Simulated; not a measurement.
# CH₂Mg (triplet): PBE, BLYP, r2SCAN, B97M-V, PBE0, B3LYP over vertical spin and charge gaps, def2-QZVPP

How well do these functionals follow the top wave-function level for CH₂Mg (triplet) over vertical spin and charge gaps?

Program: an electronic-structure code, Gaussian basis. Level of theory: def2-QZVPP, all electrons in the functionals. These are calculated values, not measurements.

The runs, in order: PBE, BLYP, r2SCAN, B97M-V, PBE0, B3LYP, at charge 0, triplet; charge 0, singlet; charge 0, quintet; charge 1, doublet; charge 1, quartet.

2 further runs of the same task are left out: 2 set aside as unsound or not needed.

### 1 The geometry

The geometry is a PBE0/def2-TZVP stationary point (not a proven minimum).

4 atoms, charge 0, spin multiplicity 3.

Atoms are counted from 1 here; the program's logs count them from 0.

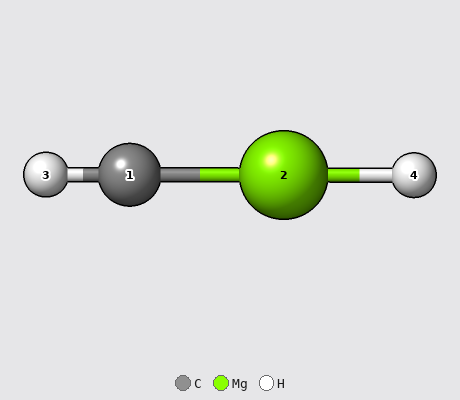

The geometry (carbon grey, magnesium green, hydrogen white); atoms are numbered from 1 in the order of the file.

No dispersion term is added; B97M-V holds VV10 nonlocal correlation. B3LYP takes the VWN-RPA correlation.

The geometry shown and the zero of energy belong to the point charge 0, triplet. The yardstick, UCCSD(T), and other wave-function levels (R restricted, U unrestricted, valence and pair active spaces) come from earlier runs.

### 2 PBE, charge 0, triplet

File in.yaml:

```yaml
crystal:
  periodic: [false, false, false]
  atoms:
    - {symbol: C, position_ang: [0.000000, 0.000000, 1.155397]}
    - {symbol: Mg, position_ang: [0.000000, 0.000000, -0.851568]}
    - {symbol: H, position_ang: [0.000000, 0.000000, 2.244181]}
    - {symbol: H, position_ang: [0.000000, 0.000000, -2.548010]}
basis:
  gaussian: {orbitals: "def2-QZVPP.json"}
magnetization: {spin_polarized: true, initial_magnetization: 2}
hamiltonian: {xc: {name: PBE}}
output: {orbitals: {seedname: orbitals}}
```

The run is started by

```sh
dft run in.yaml --threads 1 --pin off --events-out ev --progress --plain --max-ram 2393MiB
```

Standard output, shortened:

```text
Functional definition: PBE
  name "PBE"
  cite "Perdew, Burke & Ernzerhof, Phys. Rev. Lett. 77, 3865 (1996) doi:10.1103/PhysRevLett.77.3865"
  parent pbe
[...]
671 factors; their error is unknown
[...]
mean field -6505.53899365 eV, -239.0741484040 hartree, gradient 4.2e-5 eV, S^2 2.007007; 0 other end points of the search recorded, 0 dependent functions left out
reference -6505.53904740 eV, -239.0741503793 hartree; 11, 9 occupied and 169, 171 virtual orbitals, 671 factors
Total energy: -6505.53904740 eV, -239.0741503793 hartree
```

Wall time 3.2 s (1 thread of Arm Neoverse V1, shared host).

From the report: ⟨S²⟩ of the determinant 2.007 (pure triplet: 2.00).

### 3 PBE, charge 0, singlet

in.yaml, as its differences from that of step 2:

```diff
@@ -9,3 +9,3 @@
   gaussian: {orbitals: "def2-QZVPP.json"}
-magnetization: {spin_polarized: true, initial_magnetization: 2}
+magnetization: {spin_polarized: true, initial_magnetization: 0}
 hamiltonian: {xc: {name: PBE}}
```

Same command.

Standard output, shortened:

```text
Functional definition: PBE
  name "PBE"
  cite "Perdew, Burke & Ernzerhof, Phys. Rev. Lett. 77, 3865 (1996) doi:10.1103/PhysRevLett.77.3865"
  parent pbe
[...]
671 factors; their error is unknown
[...]
mean field -6505.16666566 eV, -239.0604656027 hartree, gradient 2.2e-5 eV, S^2 1.005025; 7 other end points of the search recorded, 0 dependent functions left out
reference -6505.16671743 eV, -239.0604675053 hartree; 10, 10 occupied and 170, 170 virtual orbitals, 671 factors
Total energy: -6505.16671743 eV, -239.0604675053 hartree
```

Run time: 18 s. Hardware: 1 thread of Arm Neoverse V1, shared host; peak memory 0.35 GiB.

From the report: ⟨S²⟩ of the determinant 1.005 (pure singlet: 0.00). The determinant is far from a pure spin state, so its energy mixes those of several spin states (harmless only where they are near-degenerate, as at dissociation).

From charge 0, triplet: +35.9 kJ/mol.

### 4 PBE, charge 0, quintet

in.yaml, as its differences from that of step 3:

```diff
@@ -9,3 +9,3 @@
   gaussian: {orbitals: "def2-QZVPP.json"}
-magnetization: {spin_polarized: true, initial_magnetization: 0}
+magnetization: {spin_polarized: true, initial_magnetization: 4}
 hamiltonian: {xc: {name: PBE}}
```

Same command.

Standard output, shortened:

```text
Functional definition: PBE
  name "PBE"
  cite "Perdew, Burke & Ernzerhof, Phys. Rev. Lett. 77, 3865 (1996) doi:10.1103/PhysRevLett.77.3865"
  parent pbe
[...]
671 factors; their error is unknown
[...]
mean field -6500.67498528 eV, -238.8953993931 hartree, gradient 1.6e-5 eV, S^2 6.005184; 7 other end points of the search recorded, 0 dependent functions left out
reference -6500.67504333 eV, -238.8954015264 hartree; 12, 8 occupied and 168, 172 virtual orbitals, 671 factors
Total energy: -6500.67504333 eV, -238.8954015264 hartree
```

Run time: 16 s. Hardware: 1 thread of Arm Neoverse V1, shared host; peak memory 0.33 GiB.

From the report: ⟨S²⟩ of the determinant 6.005 (pure quintet: 6.00).

From charge 0, triplet: +469.3 kJ/mol.

### 5 PBE, charge 1, doublet

in.yaml, as its differences from that of step 4:

```diff
@@ -9,3 +9,4 @@
   gaussian: {orbitals: "def2-QZVPP.json"}
-magnetization: {spin_polarized: true, initial_magnetization: 4}
+total_charge: 1
+magnetization: {spin_polarized: true, initial_magnetization: 1}
 hamiltonian: {xc: {name: PBE}}
```

The command is unchanged.

Standard output, shortened:

```text
Functional definition: PBE
  name "PBE"
  cite "Perdew, Burke & Ernzerhof, Phys. Rev. Lett. 77, 3865 (1996) doi:10.1103/PhysRevLett.77.3865"
  parent pbe
[...]
671 factors; their error is unknown
[...]
mean field -6496.52642287 eV, -238.7429425366 hartree, gradient 2.5e-5 eV, S^2 1.102522; 16 other end points of the search recorded, 0 dependent functions left out
reference -6496.52646832 eV, -238.7429442069 hartree; 10, 9 occupied and 170, 171 virtual orbitals, 671 factors
Total energy: -6496.52646832 eV, -238.7429442069 hartree
```

It took 35 s on 1 thread of Arm Neoverse V1, shared host; peak memory 0.33 GiB.

From the report: ⟨S²⟩ of the determinant 1.103 (pure doublet: 0.75).

From charge 0, triplet: +869.6 kJ/mol.

### 6 PBE, charge 1, quartet

in.yaml, as its differences from that of step 5:

```diff
@@ -10,3 +10,3 @@
 total_charge: 1
-magnetization: {spin_polarized: true, initial_magnetization: 1}
+magnetization: {spin_polarized: true, initial_magnetization: 3}
 hamiltonian: {xc: {name: PBE}}
```

Launched as before.

Standard output, shortened:

```text
Functional definition: PBE
  name "PBE"
  cite "Perdew, Burke & Ernzerhof, Phys. Rev. Lett. 77, 3865 (1996) doi:10.1103/PhysRevLett.77.3865"
  parent pbe
[...]
671 factors; their error is unknown
[...]
mean field -6495.69456522 eV, -238.7123723319 hartree, gradient 5.1e-5 eV, S^2 3.766925; 1 other end points of the search recorded, 0 dependent functions left out
reference -6495.69460951 eV, -238.7123739595 hartree; 11, 8 occupied and 169, 172 virtual orbitals, 671 factors
Total energy: -6495.69460951 eV, -238.7123739595 hartree
```

Run time: 6 s. Hardware: 1 thread of Arm Neoverse V1, shared host.

From the report: ⟨S²⟩ of the determinant 3.767 (pure quartet: 3.75).

From charge 0, triplet: +949.8 kJ/mol.

### 7 BLYP, charge 0, triplet

in.yaml, as its differences from that of step 6:

```diff
@@ -9,5 +9,3 @@
   gaussian: {orbitals: "def2-QZVPP.json"}
-total_charge: 1
-magnetization: {spin_polarized: true, initial_magnetization: 3}
-hamiltonian: {xc: {name: PBE}}
-output: {orbitals: {seedname: orbitals}}
+magnetization: {spin_polarized: true, initial_magnetization: 2}
+hamiltonian: {xc: {name: BLYP}}
```

Launched as before.

Standard output, shortened:

```text
Functional definition: BLYP
  name "BLYP"
  cite "Becke, Phys. Rev. A 38, 3098 (1988) doi:10.1103/PhysRevA.38.3098"
  cite "Lee, Yang & Parr, Phys. Rev. B 37, 785 (1988) doi:10.1103/PhysRevB.37.785"
[...]
671 factors; their error is unknown
[...]
mean field -6510.27197771 eV, -239.2480823601 hartree, gradient 5.8e-6 eV, S^2 2.006064; 0 other end points of the search recorded, 0 dependent functions left out
reference -6510.27229503 eV, -239.2480940213 hartree; 11, 9 occupied and 169, 171 virtual orbitals, 671 factors
Total energy: -6510.27229503 eV, -239.2480940213 hartree
```

Run time: 4.1 s. Hardware: 1 thread of Arm Neoverse V1, shared host.

From the report: ⟨S²⟩ of the determinant 2.006 (pure triplet: 2.00).

### 8 BLYP, charge 0, singlet

in.yaml, as its differences from that of step 7:

```diff
@@ -9,3 +9,3 @@
   gaussian: {orbitals: "def2-QZVPP.json"}
-magnetization: {spin_polarized: true, initial_magnetization: 2}
+magnetization: {spin_polarized: true, initial_magnetization: 0}
 hamiltonian: {xc: {name: BLYP}}
```

Launched as before.

Standard output, shortened:

```text
Functional definition: BLYP
  name "BLYP"
  cite "Becke, Phys. Rev. A 38, 3098 (1988) doi:10.1103/PhysRevA.38.3098"
  cite "Lee, Yang & Parr, Phys. Rev. B 37, 785 (1988) doi:10.1103/PhysRevB.37.785"
[...]
671 factors; their error is unknown
[...]
mean field -6509.97211608 eV, -239.2370626484 hartree, gradient 1.6e-5 eV, S^2 1.003878; 8 other end points of the search recorded, 0 dependent functions left out
reference -6509.97243240 eV, -239.2370742728 hartree; 10, 10 occupied and 170, 170 virtual orbitals, 671 factors
Total energy: -6509.97243240 eV, -239.2370742728 hartree
```

Run time: 21 s. Hardware: 1 thread of Arm Neoverse V1, shared host; peak memory 0.32 GiB.

From the report: ⟨S²⟩ of the determinant 1.004 (pure singlet: 0.00). The determinant is far from a pure spin state, so its energy mixes those of several spin states (harmless only where they are near-degenerate, as at dissociation).

From charge 0, triplet: +28.9 kJ/mol.

### 9 BLYP, charge 0, quintet

in.yaml, as its differences from that of step 8:

```diff
@@ -9,3 +9,3 @@
   gaussian: {orbitals: "def2-QZVPP.json"}
-magnetization: {spin_polarized: true, initial_magnetization: 0}
+magnetization: {spin_polarized: true, initial_magnetization: 4}
 hamiltonian: {xc: {name: BLYP}}
```

Same command.

Standard output, shortened:

```text
Functional definition: BLYP
  name "BLYP"
  cite "Becke, Phys. Rev. A 38, 3098 (1988) doi:10.1103/PhysRevA.38.3098"
  cite "Lee, Yang & Parr, Phys. Rev. B 37, 785 (1988) doi:10.1103/PhysRevB.37.785"
[...]
671 factors; their error is unknown
[...]
mean field -6505.30339650 eV, -239.0654903685 hartree, gradient 1.6e-5 eV, S^2 6.004917; 6 other end points of the search recorded, 0 dependent functions left out
reference -6505.30371643 eV, -239.0655021257 hartree; 12, 8 occupied and 168, 172 virtual orbitals, 671 factors
Total energy: -6505.30371643 eV, -239.0655021257 hartree
```

Wall time 14 s (1 thread of Arm Neoverse V1, shared host); peak memory 0.33 GiB.

From the report: ⟨S²⟩ of the determinant 6.005 (pure quintet: 6.00).

From charge 0, triplet: +479.4 kJ/mol.

### 10 BLYP, charge 1, doublet

in.yaml, as its differences from that of step 9:

```diff
@@ -9,3 +9,4 @@
   gaussian: {orbitals: "def2-QZVPP.json"}
-magnetization: {spin_polarized: true, initial_magnetization: 4}
+total_charge: 1
+magnetization: {spin_polarized: true, initial_magnetization: 1}
 hamiltonian: {xc: {name: BLYP}}
```

Same command.

Standard output, shortened:

```text
Functional definition: BLYP
  name "BLYP"
  cite "Becke, Phys. Rev. A 38, 3098 (1988) doi:10.1103/PhysRevA.38.3098"
  cite "Lee, Yang & Parr, Phys. Rev. B 37, 785 (1988) doi:10.1103/PhysRevB.37.785"
[...]
671 factors; their error is unknown
[...]
mean field -6501.45598803 eV, -238.9241007151 hartree, gradient 3.2e-5 eV, S^2 1.069434; 11 other end points of the search recorded, 0 dependent functions left out
reference -6501.45629889 eV, -238.9241121388 hartree; 10, 9 occupied and 170, 171 virtual orbitals, 671 factors
Total energy: -6501.45629889 eV, -238.9241121388 hartree
```

It took 39 s on 1 thread of Arm Neoverse V1, shared host; peak memory 0.35 GiB.

From the report: ⟨S²⟩ of the determinant 1.069 (pure doublet: 0.75).

From charge 0, triplet: +850.6 kJ/mol.

### 11 BLYP, charge 1, quartet

in.yaml, as its differences from that of step 10:

```diff
@@ -10,3 +10,3 @@
 total_charge: 1
-magnetization: {spin_polarized: true, initial_magnetization: 1}
+magnetization: {spin_polarized: true, initial_magnetization: 3}
 hamiltonian: {xc: {name: BLYP}}
```

Same command.

Standard output, shortened:

```text
Functional definition: BLYP
  name "BLYP"
  cite "Becke, Phys. Rev. A 38, 3098 (1988) doi:10.1103/PhysRevA.38.3098"
  cite "Lee, Yang & Parr, Phys. Rev. B 37, 785 (1988) doi:10.1103/PhysRevB.37.785"
[...]
671 factors; their error is unknown
[...]
mean field -6500.46601142 eV, -238.8877197454 hartree, gradient 4.6e-5 eV, S^2 3.766925; 2 other end points of the search recorded, 0 dependent functions left out
reference -6500.46631187 eV, -238.8877307871 hartree; 11, 8 occupied and 169, 172 virtual orbitals, 671 factors
Total energy: -6500.46631187 eV, -238.8877307871 hartree
```

Run time: 9 s. Hardware: 1 thread of Arm Neoverse V1, shared host; peak memory 0.25 GiB.

From the report: ⟨S²⟩ of the determinant 3.767 (pure quartet: 3.75).

From charge 0, triplet: +946.1 kJ/mol.

### 12 r2SCAN, charge 0, triplet

in.yaml, as its differences from that of step 11:

```diff
@@ -9,4 +9,3 @@
   gaussian: {orbitals: "def2-QZVPP.json"}
-total_charge: 1
-magnetization: {spin_polarized: true, initial_magnetization: 3}
-hamiltonian: {xc: {name: BLYP}}
+magnetization: {spin_polarized: true, initial_magnetization: 2}
+hamiltonian: {xc: {name: r2SCAN}}
```

Same command.

Standard output, shortened:

```text
Functional definition: r2SCAN
  name "r2SCAN"
  cite "Furness, Kaplan, Ning, Perdew & Sun, J. Phys. Chem. Lett. 11, 8208 (2020) doi:10.1021/acs.jpclett.0c02405"
  cite "Furness, Kaplan, Ning, Perdew & Sun, J. Phys. Chem. Lett. 11, 9248 (2020) doi:10.1021/acs.jpclett.0c03077"
  parent r2scan
[...]
671 factors; their error is unknown
[...]
mean field -6509.24212759 eV, -239.2102360662 hartree, gradient 5.6e-5 eV, S^2 2.012669; 0 other end points of the search recorded, 0 dependent functions left out
reference -6509.24214959 eV, -239.2102368746 hartree; 11, 9 occupied and 169, 171 virtual orbitals, 671 factors
Total energy: -6509.24214959 eV, -239.2102368746 hartree
```

It took 7.5 s on 1 thread of Arm Neoverse V1, shared host; peak memory 0.3 GiB.

From the report: ⟨S²⟩ of the determinant 2.013 (pure triplet: 2.00).

### 13 r2SCAN, charge 0, singlet

in.yaml, as its differences from that of step 12:

```diff
@@ -9,3 +9,3 @@
   gaussian: {orbitals: "def2-QZVPP.json"}
-magnetization: {spin_polarized: true, initial_magnetization: 2}
+magnetization: {spin_polarized: true, initial_magnetization: 0}
 hamiltonian: {xc: {name: r2SCAN}}
```

Launched as before.

Standard output, shortened:

```text
Functional definition: r2SCAN
  name "r2SCAN"
  cite "Furness, Kaplan, Ning, Perdew & Sun, J. Phys. Chem. Lett. 11, 8208 (2020) doi:10.1021/acs.jpclett.0c02405"
  cite "Furness, Kaplan, Ning, Perdew & Sun, J. Phys. Chem. Lett. 11, 9248 (2020) doi:10.1021/acs.jpclett.0c03077"
  parent r2scan
[...]
671 factors; their error is unknown
[...]
mean field -6508.94715908 eV, -239.1993961733 hartree, gradient 7.1e-5 eV, S^2 1.010385; 6 other end points of the search recorded, 0 dependent functions left out
reference -6508.94718104 eV, -239.1993969804 hartree; 10, 10 occupied and 170, 170 virtual orbitals, 671 factors
Total energy: -6508.94718104 eV, -239.1993969804 hartree
```

It took 32 s on 1 thread of Arm Neoverse V1, shared host; peak memory 0.34 GiB.

From the report: ⟨S²⟩ of the determinant 1.010 (pure singlet: 0.00). The determinant is far from a pure spin state, so its energy mixes those of several spin states (harmless only where they are near-degenerate, as at dissociation).

From charge 0, triplet: +28.5 kJ/mol.

### 14 r2SCAN, charge 0, quintet

in.yaml, as its differences from that of step 13:

```diff
@@ -9,3 +9,3 @@
   gaussian: {orbitals: "def2-QZVPP.json"}
-magnetization: {spin_polarized: true, initial_magnetization: 0}
+magnetization: {spin_polarized: true, initial_magnetization: 4}
 hamiltonian: {xc: {name: r2SCAN}}
```

Launched as before.

Standard output, shortened:

```text
Functional definition: r2SCAN
  name "r2SCAN"
  cite "Furness, Kaplan, Ning, Perdew & Sun, J. Phys. Chem. Lett. 11, 8208 (2020) doi:10.1021/acs.jpclett.0c02405"
  cite "Furness, Kaplan, Ning, Perdew & Sun, J. Phys. Chem. Lett. 11, 9248 (2020) doi:10.1021/acs.jpclett.0c03077"
  parent r2scan
[...]
671 factors; their error is unknown
[...]
mean field -6504.27319349 eV, -239.0276311062 hartree, gradient 1.7e-5 eV, S^2 6.010573; 7 other end points of the search recorded, 0 dependent functions left out
reference -6504.27322071 eV, -239.0276321064 hartree; 12, 8 occupied and 168, 172 virtual orbitals, 671 factors
Total energy: -6504.27322071 eV, -239.0276321064 hartree
```

Wall time 32 s (1 thread of Arm Neoverse V1, shared host); peak memory 0.37 GiB.

From the report: ⟨S²⟩ of the determinant 6.011 (pure quintet: 6.00).

From charge 0, triplet: +479.4 kJ/mol.

### 15 r2SCAN, charge 1, doublet

in.yaml, as its differences from that of step 14:

```diff
@@ -9,3 +9,4 @@
   gaussian: {orbitals: "def2-QZVPP.json"}
-magnetization: {spin_polarized: true, initial_magnetization: 4}
+total_charge: 1
+magnetization: {spin_polarized: true, initial_magnetization: 1}
 hamiltonian: {xc: {name: r2SCAN}}
```

The command is unchanged.

Standard output, shortened:

```text
Functional definition: r2SCAN
  name "r2SCAN"
  cite "Furness, Kaplan, Ning, Perdew & Sun, J. Phys. Chem. Lett. 11, 8208 (2020) doi:10.1021/acs.jpclett.0c02405"
  cite "Furness, Kaplan, Ning, Perdew & Sun, J. Phys. Chem. Lett. 11, 9248 (2020) doi:10.1021/acs.jpclett.0c03077"
  parent r2scan
[...]
671 factors; their error is unknown
[...]
mean field -6500.06058902 eV, -238.8728207472 hartree, gradient 1.5e-5 eV, S^2 1.107996; 14 other end points of the search recorded, 0 dependent functions left out
reference -6500.06060592 eV, -238.8728213681 hartree; 10, 9 occupied and 170, 171 virtual orbitals, 671 factors
Total energy: -6500.06060592 eV, -238.8728213681 hartree
```

Wall time 65 s (1 thread of Arm Neoverse V1, shared host); peak memory 0.41 GiB.

From the report: ⟨S²⟩ of the determinant 1.108 (pure doublet: 0.75).

From charge 0, triplet: +885.9 kJ/mol.

### 16 r2SCAN, charge 1, quartet

in.yaml, as its differences from that of step 15:

```diff
@@ -10,3 +10,3 @@
 total_charge: 1
-magnetization: {spin_polarized: true, initial_magnetization: 1}
+magnetization: {spin_polarized: true, initial_magnetization: 3}
 hamiltonian: {xc: {name: r2SCAN}}
```

The command is unchanged.

Standard output, shortened:

```text
Functional definition: r2SCAN
  name "r2SCAN"
  cite "Furness, Kaplan, Ning, Perdew & Sun, J. Phys. Chem. Lett. 11, 8208 (2020) doi:10.1021/acs.jpclett.0c02405"
  cite "Furness, Kaplan, Ning, Perdew & Sun, J. Phys. Chem. Lett. 11, 9248 (2020) doi:10.1021/acs.jpclett.0c03077"
  parent r2scan
[...]
671 factors; their error is unknown
[...]
mean field -6499.38179681 eV, -238.8478755934 hartree, gradient 5.8e-5 eV, S^2 3.785874; 0 other end points of the search recorded, 0 dependent functions left out
reference -6499.38181332 eV, -238.8478762005 hartree; 11, 8 occupied and 169, 172 virtual orbitals, 671 factors
Total energy: -6499.38181332 eV, -238.8478762005 hartree
```

It took 7.5 s on 1 thread of Arm Neoverse V1, shared host.

From the report: ⟨S²⟩ of the determinant 3.786 (pure quartet: 3.75).

From charge 0, triplet: +951.4 kJ/mol.

### 17 B97M-V, charge 0, triplet

in.yaml, as its differences from that of step 16:

```diff
@@ -9,4 +9,3 @@
   gaussian: {orbitals: "def2-QZVPP.json"}
-total_charge: 1
-magnetization: {spin_polarized: true, initial_magnetization: 3}
-hamiltonian: {xc: {name: r2SCAN}}
+magnetization: {spin_polarized: true, initial_magnetization: 2}
+hamiltonian: {xc: {name: B97M-V}}
```

Launched as before.

Standard output, shortened:

```text
Functional definition: B97M-V
  name "B97M-V"
  cite "Mardirossian & Head-Gordon, J. Chem. Phys. 142, 074111 (2015) doi:10.1063/1.4907719"
  cite "Becke, J. Chem. Phys. 107, 8554 (1997) doi:10.1063/1.475007"
  cite "Vydrov & Van Voorhis, J. Chem. Phys. 133, 244103 (2010) doi:10.1063/1.3521275"
  # Of w^i u^j: cxij and so on, Table III.
[...]
  gx(w, u) = cx00 + cx01*u + cx02*u^2 + (cx10 + cx11*u)*w
[...]
  gos(w, u) = cos00 + cos01*u + cos03*u^3 + cos10*w + cos32*w^3*u^2
[...]
      + integral(e_c_pw_mod_opposite_spin*gos(b97_w_opposite, b97_u_opposite)) + vv10(b, c)
671 factors; their error is unknown
[...]
mean field -6509.58660576 eV, -239.2228954053 hartree, gradient 1.8e-5 eV, S^2 2.011621; 0 other end points of the search recorded, 0 dependent functions left out
reference -6509.58668425 eV, -239.2228982899 hartree; 11, 9 occupied and 169, 171 virtual orbitals, 671 factors
Total energy: -6509.58668425 eV, -239.2228982899 hartree
```

Wall time 13 s (1 thread of Arm Neoverse V1, shared host); peak memory 0.28 GiB.

From the report: ⟨S²⟩ of the determinant 2.012 (pure triplet: 2.00).

### 18 B97M-V, charge 0, singlet

in.yaml, as its differences from that of step 17:

```diff
@@ -9,3 +9,3 @@
   gaussian: {orbitals: "def2-QZVPP.json"}
-magnetization: {spin_polarized: true, initial_magnetization: 2}
+magnetization: {spin_polarized: true, initial_magnetization: 0}
 hamiltonian: {xc: {name: B97M-V}}
```

Same command.

Standard output, shortened:

```text
Functional definition: B97M-V
  name "B97M-V"
  cite "Mardirossian & Head-Gordon, J. Chem. Phys. 142, 074111 (2015) doi:10.1063/1.4907719"
  cite "Becke, J. Chem. Phys. 107, 8554 (1997) doi:10.1063/1.475007"
  cite "Vydrov & Van Voorhis, J. Chem. Phys. 133, 244103 (2010) doi:10.1063/1.3521275"
  # Of w^i u^j: cxij and so on, Table III.
[...]
  gx(w, u) = cx00 + cx01*u + cx02*u^2 + (cx10 + cx11*u)*w
[...]
  gos(w, u) = cos00 + cos01*u + cos03*u^3 + cos10*w + cos32*w^3*u^2
[...]
      + integral(e_c_pw_mod_opposite_spin*gos(b97_w_opposite, b97_u_opposite)) + vv10(b, c)
671 factors; their error is unknown
[...]
mean field -6509.17545091 eV, -239.2077857435 hartree, gradient 3.8e-5 eV, S^2 1.005335; 5 other end points of the search recorded, 0 dependent functions left out
reference -6509.17552769 eV, -239.2077885650 hartree; 10, 10 occupied and 170, 170 virtual orbitals, 671 factors
Total energy: -6509.17552769 eV, -239.2077885650 hartree
```

It took 55 s on 1 thread of Arm Neoverse V1, shared host; peak memory 0.41 GiB.

From the report: ⟨S²⟩ of the determinant 1.005 (pure singlet: 0.00). The determinant is far from a pure spin state, so its energy mixes those of several spin states (harmless only where they are near-degenerate, as at dissociation).

From charge 0, triplet: +39.7 kJ/mol.

(Part 1 of 2 ends here.)
